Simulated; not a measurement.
## Single-point calculation of InAg₃

System: InAg₃ (Pm-3m, 4 atoms in the cell).
Method: DFT r2SCAN, scalar-relativistic, plane waves, PAW, no spin polarisation.

The structure derives from an entry of the Crystallography Open Database.

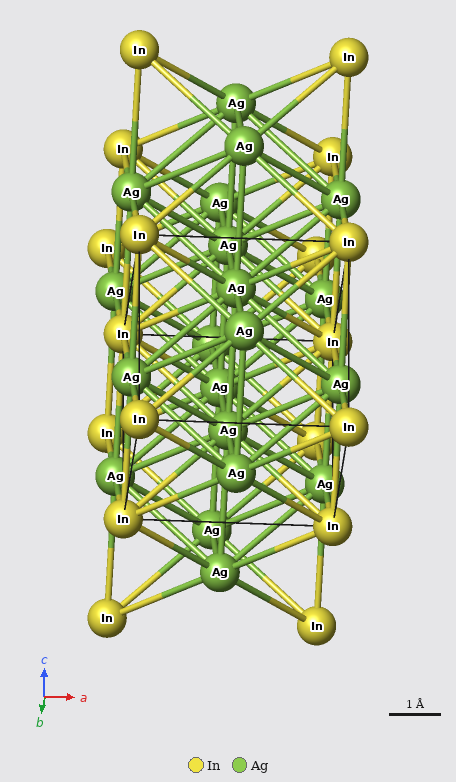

*The structure (ball-and-stick view of the cell of the calculation, repeated 1 × 2 × 2, seen at an oblique angle). An atom can appear more than once, as a periodic image.*

The input:
```yaml
crystal:
  lattice:
    - [4.1439996509, 0.0, 0.0]
    - [0.0, 4.1439996509, 0.0]
    - [0.0, 0.0, 4.1439996509]
  atoms:
    - { symbol: In, position: [0.0, 0.0, 0.0] }
    - { symbol: Ag, position: [0.0, 0.5, 0.5] }
    - { symbol: Ag, position: [0.5, 0.0, 0.5] }
    - { symbol: Ag, position: [0.5, 0.5, 0.0] }
basis:
  ecutwfc: 500
  ecutrho_ratio: 4
kpoints:
  mp_grid: { grid: [8, 8, 8] }
hamiltonian:
  xc: r2scan
scf:
  occupations: { method: gaussian, width: 0.05 }
output:
  forces: true
  stress: true
  eigenvalues: true
```

Machine: 4 threads of Arm Neoverse V2, 112 GiB of memory available, shared host.

Launched with:
```bash
dft run input.yaml --threads 4 --pin off --max-ram 9216MiB --backend cpu --events-out ev --progress --plain --runs-dir out
```

Log:
```
Engine: dft, aarch64-unknown-linux-gnu
Pseudopotentials: kind: paw
Pseudopotential: In, paw, valence charge 13, recommended cutoff 500 eV (meta_gga), In.paw
Pseudopotential: Ag, paw, valence charge 19, recommended cutoff 500 eV (meta_gga), Ag.paw
Functional definition: r2SCAN
  parameter k0 = 0.174
  parameter k1 = 0.065
  parameter a1 = 4.9479
  exchange = r2scan_x(k0 = k0, k1 = k1, a1 = a1)
  correlation = r2scan_c
Crystal: 4 atoms, lattice volume = 71.164 Å³
Basis set: ecut = 500 eV, 1839 PW (Γ), exchange–correlation on 128×128×128 points (64 copies of the dense FFT grid, shifted against one another)
Bands: 42, of which v1, the nominal top of the filled ones, is band 35 counted from 1 (34 counted from 0)
Symmetry: 48 space group operations
Space group: Pm-3m (ITA 221), of the structure as read, at distance tolerance 4.1e-5 Å
k-points: 35 of 512
Non-local potential: In, projectors of the file, l = 0: 2, l = 1: 2, l = 2: 2, l = 3: 2
Non-local potential: Ag, projectors of the file, l = 0: 3, l = 1: 2, l = 2: 2, l = 3: 1
PAW form: soft (Blöchl's): semilocal exchange-correlation on the pseudo side does not see the compensation charge
PAW frozen core: In, regenerated for the run's functional (the file was generated under x = pbe(κ = 0.804, μ = 0.2195149727645171), c = pbe(β = 0.06672455060314922))
PAW frozen core: Ag, regenerated for the run's functional (the file was generated under x = pbe(κ = 0.804, μ = 0.2195149727645171), c = pbe(β = 0.06672455060314922))
PAW one-centre angular grid: In, 590 points (default); XC on 289 of its mesh's 2783 points in the sphere
PAW one-centre angular grid: Ag, 590 points (default); XC on 160 Gauss nodes
Initial density: superposition of atomic densities (neutral atoms: chi_scale 0, normalization atom), corrected by the library's trained network
Initial wavefunctions: pseudopotential atomic-orbital guess
Functional: x = r2scan, c = r2scan; τ floored in thin density (d = 2e-4 eV/Å³)
SCF iter   1: F=—  HF=-28423.794163 eV  |F-HF|=—  |Δ(HF+E_count)|=         —  Δρ=1.00e-2  dr2=6.77e-2  dr2_τ=6.28e-3  ethr=1.77e-3  ⟨swp⟩=6.5  Hψ=5250  notcnv=0  defer=4
preconditioner: auto → Kerker (q_TF=auto, 2.721 Å⁻¹)  [metal: Δε(μ)=0.036 eV  Ē_g=13.024 eV  σ=0.050 eV  W_gap=0.39  n_scr=26 (ndim 8)  ℏωp=29.9 eV  f_vac=0.000  D(μ)=1.83/eV (n_scr^D=18)]
SCF iter   2: F=—  HF=-28423.788332 eV  |F-HF|=—  |Δ(HF+E_count)|=   5.83e-3  Δρ=4.91e-3  dr2=1.32e-2  dr2_τ=1.30e-3  ethr=9.67e-5  ⟨swp⟩=2.5  Hψ=2422  notcnv=0  defer=75
preconditioner: auto → Resta (q_TF=auto, 2.721 Å⁻¹)  ε∞=6.3  [insulator: Δε(μ)=0.054 eV  Ē_g=12.977 eV  σ=0.050 eV  W_gap=0.55  n_scr=26 (ndim 8)  ℏωp=29.9 eV  f_vac=0.000  D(μ)=1.59/eV (n_scr^D=6)  ε∞_Penn≈6.3]
SCF iter   3: F=—  HF=-28423.786937 eV  |F-HF|=—  |Δ(HF+E_count)|=   1.39e-3  Δρ=1.43e-3  dr2=1.42e-3  dr2_τ=5.70e-5  ethr=1.89e-5  ⟨swp⟩=2.7  Hψ=2156  notcnv=0  defer=40
automatic band count: iteration 3 solves 41 bands in place of 42: the levels show a gap, and the empty bands left out lie too high to hold charge; the band table lists the bands solved (type scf.n_extra_bands for more)
SCF iter   4: F=—  HF=-28423.786956 eV  |F-HF|=—  |Δ(HF+E_count)|=   1.89e-5  Δρ=3.78e-4  dr2=5.81e-5  dr2_τ=5.61e-6  ethr=2.03e-6  ⟨swp⟩=2.0  Hψ=1996  notcnv=0  defer=40
SCF iter   5: F=—  HF=-28423.787023 eV  |F-HF|=—  |Δ(HF+E_count)|=   6.74e-5  Δρ=1.00e-4  dr2=6.14e-6  dr2_τ=1.42e-7  ethr=8.29e-8  ⟨swp⟩=2.1  Hψ=2090  notcnv=0  defer=40
SCF iter   6: F=—  HF=-28423.787038 eV  |F-HF|=—  |Δ(HF+E_count)|=   1.44e-5  Δρ=3.88e-5  dr2=1.02e-6  dr2_τ=3.09e-8  ethr=8.77e-9  ⟨swp⟩=2.0  Hψ=2183  notcnv=0  defer=40
SCF iter   7: F=-28423.787039 eV  HF=-28423.787039 eV  |F-HF|=1.11e-8  |Δ(HF+E_count)|=   1.68e-6  Δρ=7.92e-6  dr2=4.10e-8  dr2_τ=2.98e-9  ethr=1.43e-10  ⟨swp⟩=7.4  Hψ=6757  notcnv=0
SCF 1 converged in 7 iterations: F = -28423.787039 eV  dr2 = 4.10e-8
  greatest PAW one-centre occupation: 1.000 electrons in one spin orbital (limit 2), on the Ag atom at site 3 (counted from 0), in its partial waves of l = 1
SCF converged after 7 iterations
Free energy (F): -28423.787039 eV
Harris-Foulkes:  -28423.787039 eV  (|F-HF|=1.11e-8)
Internal energy: -28423.785015 eV  (E = F + TS)
E sigma→0 (E₀):  -28423.786027 eV
Entropy (-TS):   -0.002024 eV (-0.506 meV/atom)
Fermi energy:    16.767052 eV
--- Per-component energies (eV) ---
  E_band       = -774.074259
  E_kinetic    = 1827.990689
  E_local      = -7832.633296  (includes V_loc(G=0)·N_el)
  E_nonlocal   = 609.941692
  E_hartree    = 3523.155078
  E_xc         = -737.641168
  E_vxc        = -898.046079  (∫ρ·V_xc dr)
  E_paw        = -15950.182244  (= ΣΔE_a)
  E_vpaw       = -1592.278966  (= ΣTr[D̂ρ^β])
  E_aug_tail   = 0.000147  (compensation charges beyond the density's cutoff)
  E_vtau       = 64.621272  (kinetic-family band-sum trace: ∫τ·v_τ [+ j·A + Jᵃ·Aᵃ] dr)
  E_ewald      = -9863.853526
  E_core_change = -0.562386  (= ΣΔE_core)
  E_smearing   = -0.002024  (= −TS)
  E_closure    = 0.000000  (closes the sum)
  Σ components = -28423.787039   (vs F -28423.787039, Δ=0.00e0)
--- Forces (eV/Å), atoms counted from 1 ---
  atom   1  In    -0.00000000    -0.00000000    -0.00000000
  atom   2  Ag     0.00000000    -0.00000000    -0.00000000
  atom   3  Ag     0.00000000    -0.00000000    -0.00000000
  atom   4  Ag    -0.00000000    -0.00000000    -0.00000000
  max |Σ_I F_I| component: 1.58e-28 eV/Å
--- Stress (GPa, compression-positive) ---
        2.942161      -0.000000       0.000000
        0.000000       2.942161       0.000000
        0.000000       0.000000       2.942161
  P = ⅓ Tr σ = 2.9422 GPa (29.422 kbar)
--- Band table (eV; the first three rows and the last of 35) ---
  k-point 0: bands = ["-78.3890", "-78.3745", "-78.3745", "-41.0454", "-41.0454", "-41.0454", "-41.0093", "-41.0093", "-41.0093", "-40.9189", "-40.9189", "-40.9189", "1.2360", "1.2360", "1.2730", "1.2730", "1.2730", "6.9652", "9.6600", "10.2865", "10.2865", "10.2865", "10.5201", "10.5201", "11.8778", "11.8778", "11.8778", "12.4935", "12.4935", "12.8362", "13.1421", "13.1421", "13.1421", "16.4992", "16.4992", "16.4992", "20.0896", "21.7398", "21.7398", "25.3502", "25.3502"]
  k-point 1: bands = ["-78.3885", "-78.3749", "-78.3744", "-41.0436", "-41.0436", "-41.0428", "-41.0098", "-41.0098", "-41.0094", "-40.9218", "-40.9202", "-40.9202", "1.2399", "1.2484", "1.2741", "1.2761", "1.2761", "7.1199", "9.7427", "10.3064", "10.3327", "10.3327", "10.4926", "10.5978", "11.8067", "11.8067", "11.8476", "12.4132", "12.4903", "12.7720", "12.9465", "12.9465", "13.1423", "15.5215", "16.8866", "16.8866", "20.4395", "21.7872", "22.6129", "24.9687", "25.0750"]
  k-point 2: bands = ["-78.3872", "-78.3763", "-78.3744", "-41.0388", "-41.0388", "-41.0357", "-41.0115", "-41.0115", "-41.0096", "-40.9294", "-40.9234", "-40.9234", "1.2492", "1.2768", "1.2786", "1.2837", "1.2837", "7.5707", "9.9674", "10.3577", "10.3835", "10.4592", "10.4592", "10.8139", "11.6459", "11.6459", "11.7715", "12.1960", "12.4617", "12.5381", "12.5381", "12.6093", "13.1426", "13.9169", "17.8469", "17.8469", "20.5612", "21.9445", "23.9069", "23.9069", "23.9373"]
  k-point 34: bands = ["-78.3793", "-78.3793", "-78.3793", "-41.0577", "-41.0577", "-41.0577", "-41.0233", "-40.9754", "-40.9754", "-40.9754", "-40.9016", "-40.9016", "1.2393", "1.2393", "1.2393", "1.3562", "1.3562", "8.5395", "10.2985", "10.2985", "10.2985", "11.1308", "11.1308", "11.1308", "11.9879", "11.9879", "11.9879", "12.1115", "12.1115", "12.9147", "12.9147", "12.9147", "14.3072", "14.3072", "14.3072", "16.0135", "16.3554", "18.8172", "18.8172", "18.8172", "30.7529"]
```

Key numbers:

| quantity | value |
| --- | --- |
| outcome | converged |
| space group (tolerance 0.01 Å) | Pm-3m (221) |
| electrons treated | 70 |
| free energy | −28423.7870 eV |
| Fermi energy | 16.767 eV |
| gap on the k-point mesh | none (metallic) |
| pressure | 2.94 GPa |
| largest force (length of the vector) | under 0.001 eV/Å |
| wall time | 3.8 s (CPU time 14 s) |
| peak memory | 0.56 GiB |
